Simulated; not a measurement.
# Li2MnBr4: which magnetic order is lowest

Does Li2MnBr4 prefer parallel or opposed moments?

Main program and level: unnamed code; PBEsol with U = 4 eV on Mn d; plane-wave spin-polarised DFT, collinear, default PAW files, self-consistent single point.

### 1. Starting point

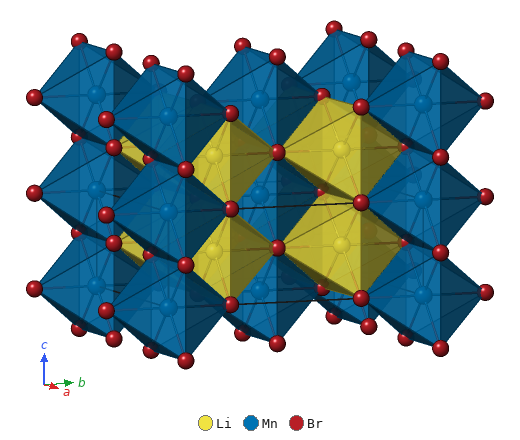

Start, viewed slightly off an axis; lithium yellow, manganese blue, bromine red. 1×1×2 cells are drawn. This picture shows the conventional cell, with its axes. Some periodic images of atoms are drawn too.

Structure file:

```cif
data_structure
_symmetry_space_group_name_H-M 'Cmmm'
_symmetry_Int_Tables_number 65
_cell_length_a 7.7710
_cell_length_b 11.0070
_cell_length_c 3.8642
_cell_angle_alpha 90.000
_cell_angle_beta 90.000
_cell_angle_gamma 90.000
_cell_volume 330.53
loop_
_atom_site_label
_atom_site_type_symbol
_atom_site_symmetry_multiplicity
_atom_site_Wyckoff_symbol
_atom_site_fract_x
_atom_site_fract_y
_atom_site_fract_z
_atom_site_occupancy
Li1 Li 4 f 0.25000 0.75000 0.50000 1
Mn1 Mn 2 a 0.00000 0.00000 0.00000 1
Br1 Br 4 h 0.75905 0.00000 0.50000 1
Br2 Br 4 i 0.50000 0.74358 0.00000 1
```

### 2. Start 1: ferro +

A self-consistent run from these starting moments shows which magnetic state they lead to.

All moments start parallel, the simplest order.

input.yaml

```yaml
crystal:
  lattice:
    - [3.8855132976, -5.5035109874, 0.0]
    - [3.8855132976, 5.5035109874, 0.0]
    - [0.0, 0.0, 3.86419556]
  atoms:
    - { symbol: Li, position: [0.5, 0.0, 0.5] }
    - { symbol: Li, position: [0.0, 0.5, 0.5] }
    - { symbol: Mn, position: [0.0, 0.0, 0.0], spin: 4.5 }
    - { symbol: Br, position: [0.75904582, 0.75904582, 0.5] }
    - { symbol: Br, position: [0.24095418, 0.24095418, 0.5] }
    - { symbol: Br, position: [0.75642367, 0.24357633, 0.0] }
    - { symbol: Br, position: [0.24357633, 0.75642367, 0.0] }
magnetization:
  spin_polarized: true
kpoints:
  mp_grid: { grid: [6, 6, 8] }
hamiltonian:
  xc: pbesol
  hubbard:
    sites: [{ species: Mn, l: d, u_eff: 4.0 }]
    projectors: ortho-atomic
scf:
  occupations: { method: fermi_dirac, width: 0.05 }
checkpoint:
  write: ground.run
  compress: false
  write_wavefunctions: false
  write_every: 100000
```

The run is started by

```
> dft run input.yaml --threads 4 --pin off --max-ram 8192MiB --backend cpu --events-out ev --progress --plain --runs-dir out
```

Numbers of over 12 decimals in the logs are rounded to 6 here.

What it wrote:

```text
Engine: dft, aarch64-unknown-linux-gnu
Pseudopotentials: kind: paw
Pseudopotential: Li, paw, valence charge 3, recommended cutoff 420 eV (normal), Li.paw
Pseudopotential: Mn, paw, valence charge 15, recommended cutoff 420 eV (normal), Mn.paw
Pseudopotential: Br, paw, valence charge 7, recommended cutoff 420 eV (normal), Br.paw
Functional definition: PBEsol
  exchange = pbesol_x
  correlation = pbesol_c
Crystal: 7 atoms, lattice volume = 165.264 Å³
Basis set: ecut = 420 eV, 3235 PW (Γ)
Bands: 34, of which v1, the nominal top of the filled ones, is band 25 counted from 1 (24 counted from 0)
Symmetry: 8 space group operations
Space group: Cmmm (ITA 65), of the structure as read, at distance tolerance 5.5e-5 Å
Magnetic group: BNS 65.481 (UNI 579), of the structure as read, at distance tolerance 5.5e-5 Å
k-points: 65 of 288
Non-local potential: Li, projectors of the file, l = 0: 3, l = 1: 2, l = 2: 1
Non-local potential: Mn, projectors of the file, l = 0: 3, l = 1: 2, l = 2: 3, l = 3: 1
Non-local potential: Br, projectors of the file, l = 0: 2, l = 1: 2, l = 2: 2
PAW form: soft (Blöchl's): semilocal exchange-correlation on the pseudo side does not see the compensation charge
PAW frozen core: Mn, regenerated for the run's functional, and the local potential with it (the file was generated under x = pbe(κ = 0.804, μ = 0.219515), c = pbe(β = 0.066725))
PAW frozen core: Br, regenerated for the run's functional, and the local potential with it (the file was generated under x = pbe(κ = 0.804, μ = 0.219515), c = pbe(β = 0.066725))
PAW one-centre angular grid: Li, 110 points (default); XC on 64 Gauss nodes
PAW one-centre angular grid: Mn, 590 points (default); XC on 64 Gauss nodes
PAW one-centre angular grid: Br, 110 points (default); XC on 64 Gauss nodes
Initial density: superposition of atomic densities (chi_scale 0.1, normalization cell, long waves kept (reshape's long-wave potential 0.17 eV rms))
Starting moments: Σ|m| = 4.5 μB on 1 of 7 sites
Initial wavefunctions: pseudopotential atomic-orbital guess
Functional: x = pbesol(κ = 0.804, μ = 0.123457), c = pbesol(β = 0.046)
SCF iter   1: F=—  HF=-15243.899675 eV  |F-HF|=—  |Δ(HF+E_count)|=         —  Δρ=2.76e-1 (↑6.39e-2 ↓2.76e-1)  dr2=2.60e2  dr2_m=1.81e1  M=0.893 μB ∫|m|=0.916 μB  β_m=0.30  ethr=3.10e-3  ⟨swp⟩=9.6  Hψ=23730  notcnv=0  defer=12
preconditioner: auto → Kerker (q_TF=auto, 2.228 Å⁻¹)  [metal: Δε(μ)=0.003 eV  Ē_g=10.541 eV  σ=0.050 eV  W_gap=0.01  n_scr=30 (ndim 8)  ℏωp=17.6 eV  f_vac=0.012  D(μ)=9.53/eV (n_scr^D=80)]
spin=Collinear: Kerker preconditioning applied to the charge; magnetization (m = ρ↑ − ρ↓) channel mixes plain (no charge-response kernel on spin).
SCF iter   2: F=—  HF=-15230.294556 eV  |F-HF|=—  |Δ(HF+E_count)|=    1.36e1  Δρ=7.23e-2 (↑3.89e-2 ↓7.23e-2)  dr2=1.05e1  dr2_m=1.20e0  M=5.000 μB ∫|m|=5.001 μB  β_m=1.00  ethr=3.10e-3  ⟨swp⟩=4.6  Hψ=12416  notcnv=0  defer=313
preconditioner: auto → Resta (q_TF=auto, 2.228 Å⁻¹)  ε∞=3.7  [insulator: Δε(μ)=1.788 eV  Ē_g=10.786 eV  σ=0.050 eV  W_gap=1.00  n_scr=30 (ndim 8)  ℏωp=17.6 eV  f_vac=0.005  D(μ)=0.00/eV (n_scr^D=0)  ε∞_Penn≈3.7]
spin=Collinear: Resta preconditioning applied to the charge; magnetization (m = ρ↑ − ρ↓) channel mixes plain (no charge-response kernel on spin).
SCF iter   3: F=—  HF=-15228.017601 eV  |F-HF|=—  |Δ(HF+E_count)|=    2.28e0  Δρ=3.39e-2 (↑1.74e-2 ↓3.39e-2)  dr2=2.90e0  dr2_m=1.32e-1  M=5.000 μB ∫|m|=5.012 μB  β_m=1.00  ethr=3.10e-3  ⟨swp⟩=3.2  Hψ=10121  notcnv=0  defer=419
SCF iter   4: F=—  HF=-15227.596926 eV  |F-HF|=—  |Δ(HF+E_count)|=   4.21e-1  Δρ=9.64e-3 (↑8.90e-3 ↓9.64e-3)  dr2=1.41e-1  dr2_m=1.10e-1  M=5.000 μB ∫|m|=5.010 μB  β_m=0.30  ethr=3.10e-3  ⟨swp⟩=3.1  Hψ=9591  notcnv=0  defer=556
Mixer restart at iter 4: flushing history
spin-set hold released at iteration 4 (site moments contracting): the magnetisation degrees of freedom join the quasi-Newton model from the next iteration; the mixer history was flushed
SCF iter   5: F=—  HF=-15227.946308 eV  |F-HF|=—  |Δ(HF+E_count)|=   3.49e-1  Δρ=7.53e-3 (↑6.38e-3 ↓7.53e-3)  dr2=9.15e-2  dr2_m=6.15e-2  M=5.000 μB ∫|m|=5.010 μB  β_m=0.65  ethr=2.88e-4  ⟨swp⟩=2.4  Hψ=5925  notcnv=0  defer=561
SCF iter   6: F=—  HF=-15228.303405 eV  |F-HF|=—  |Δ(HF+E_count)|=   3.57e-1  Δρ=2.55e-3 (↑2.55e-3 ↓5.50e-4)  dr2=1.01e-2  dr2_m=2.82e-3  M=5.000 μB ∫|m|=5.011 μB  β_m=0.66  ethr=1.87e-4  ⟨swp⟩=3.1  Hψ=8319  notcnv=0  defer=561
SCF iter   7: F=—  HF=-15228.301262 eV  |F-HF|=—  |Δ(HF+E_count)|=   2.14e-3  Δρ=5.08e-4 (↑3.40e-4 ↓5.08e-4)  dr2=1.64e-3  dr2_m=1.30e-4  M=5.000 μB ∫|m|=5.011 μB  β_m=0.75  ethr=2.05e-5  ⟨swp⟩=2.3  Hψ=8214  notcnv=0  defer=562
SCF iter   8: F=—  HF=-15228.302101 eV  |F-HF|=—  |Δ(HF+E_count)|=   8.39e-4  Δρ=1.24e-4 (↑1.24e-4 ↓1.22e-4)  dr2=3.19e-4  dr2_m=8.68e-8  M=5.000 μB ∫|m|=5.011 μB  β_m=0.88  ethr=3.34e-6  ⟨swp⟩=2.4  Hψ=6093  notcnv=0  defer=562
SCF iter   9: F=—  HF=-15228.302345 eV  |F-HF|=—  |Δ(HF+E_count)|=   2.44e-4  Δρ=7.59e-5 (↑7.59e-5 ↓3.13e-5)  dr2=2.73e-5  dr2_m=1.88e-6  M=5.000 μB ∫|m|=5.011 μB  β_m=0.94  ethr=6.52e-7  ⟨swp⟩=2.0  Hψ=5648  notcnv=0  defer=562
SCF iter  10: F=—  HF=-15228.302377 eV  |F-HF|=—  |Δ(HF+E_count)|=   3.17e-5  Δρ=1.09e-5 (↑9.72e-6 ↓1.09e-5)  dr2=1.15e-6  dr2_m=3.01e-9  M=5.000 μB ∫|m|=5.011 μB  β_m=0.95  ethr=5.58e-8  ⟨swp⟩=2.1  Hψ=6470  notcnv=0  defer=562
SCF iter  11: F=—  HF=-15228.302378 eV  |F-HF|=—  |Δ(HF+E_count)|=   1.71e-6  Δρ=4.19e-6 (↑4.19e-6 ↓2.79e-6)  dr2=1.01e-7  dr2_m=2.67e-9  M=5.000 μB ∫|m|=5.011 μB  β_m=0.98  ethr=2.34e-9  ⟨swp⟩=2.0  Hψ=6021  notcnv=0  defer=562
SCF iter  12: F=-15228.302379 eV  HF=-15228.302379 eV  |F-HF|=6.59e-9  |Δ(HF+E_count)|=   2.99e-7  Δρ=1.65e-6 (↑1.65e-6 ↓7.31e-7)  dr2=7.70e-9  dr2_m=4.99e-10  M=5.000 μB ∫|m|=5.011 μB  ethr=2.04e-10  ⟨swp⟩=12.5  Hψ=20166  notcnv=0
SCF 1 converged in 12 iterations: F = -15228.302379 eV  dr2 = 7.70e-9
  greatest PAW one-centre occupation: 1.003 electrons in one spin orbital (limit 2), on the Mn atom at site 2 (counted from 0), in its partial waves of l = 1
SCF converged after 12 iterations
Magnetization: 5.0000 μB (27.0000 up, 22.0000 down)
Absolute magnetization: 5.0107 μB (∫|ρ↑−ρ↓|, with the PAW one-centre terms)
Spin contamination: 0.0094 ħ² per cell (⟨S²⟩ above its minimum at these occupations)
Per-site moments (μB) at R_I (Å): [(0.00170932, 1.130604), (0.00170932, 1.130604), (4.538066, 1.105933), (0.036083, 1.109856), (0.036083, 1.109856), (0.018815, 1.105933), (0.018815, 1.105933)]
Free energy (F): -15228.302379 eV
Harris-Foulkes:  -15228.302379 eV  (|F-HF|=6.59e-9)
Internal energy: -15228.302379 eV  (E = F + TS)
E sigma→0 (E₀):  -15228.302379 eV
Fermi energy:    5.114810 eV
--- Per-component energies (eV) ---
  E_band       = -635.066651
  E_kinetic    = 874.473315
  E_local      = -4485.240725  (includes V_loc(G=0)·N_el)
  E_nonlocal   = 471.610049
  E_hartree    = 1738.286310
  E_xc         = -1177.507860
  E_vxc        = -584.307196  (∫ρ·V_xc dr)
  E_hubbard    = 0.530697  (on-site DFT+U / exact-exchange correction)
  E_vhub       = -9.478647  (the Hubbard potential's part of the band-sum identity)
  E_paw        = -10128.460488  (= ΣΔE_a)
  E_vpaw       = -378.692199  (= ΣTr[D̂ρ^β])
  E_aug_tail   = 0.000014  (compensation charges beyond the density's cutoff)
  E_ewald      = -2522.532423
  E_core_change = 0.538732  (= ΣΔE_core)
  E_smearing   = -0.000000  (= −TS)
  E_closure    = 0.000000  (closes the sum)
  Σ components = -15228.302379   (vs F -15228.302379, Δ=0.00e0)
Occupation matrices written to <dir>
```

Run time: 21 s. Hardware: 4 threads of Arm Neoverse V1, shared host; peak memory 0.96 GiB; 78 s of CPU time.

In the SCF lines HF is the Harris–Foulkes energy and dr2 the Hartree energy of the density residual, in eV; the loop may stop once dr2 is under the threshold and the program's other checks hold. Hψ counts applications of the Hamiltonian.

Site moment by atom:

| atom | site moment (μB) |
| --- | --- |
| Li1 | 0.00 |
| Li2 | 0.00 |
| Mn3 | 4.54 |
| Br4 | 0.04 |
| Br5 | 0.04 |
| Br6 | 0.02 |
| Br7 | 0.02 |

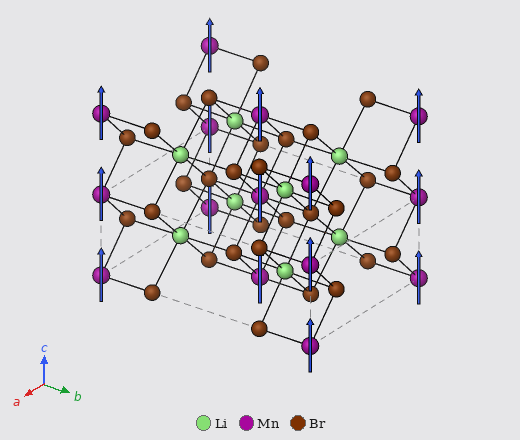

Site moment as arrows, the longest 4.54 μB. Up and down stand for the sign. Arrows give size and sign along the axis of quantisation, drawn up and down the page. 1×1×2 conventional cells are drawn. Some periodic images of atoms are drawn too.

The run ends ferromagnetic, with moments up to 4.54 μB.

(Continued in part 2 of 2.)

[Logs and program files are shortened in this print: banners, set-up blocks, solver, clock and traceback lines can be left out without a mark of their own.]

[Logs are printed without paths, hosts, clocks, repeated set-up lines and the standing remarks that a program may print on its own settings, such as how far it seeks lower states.]

[Hosts, paths, dates, database ids (printed as entryN), source tags and the programs' standing remarks are cut or masked in the printed files.]

[Where a cell is said to come from a database of computed structures, the database is the Materials Project.]
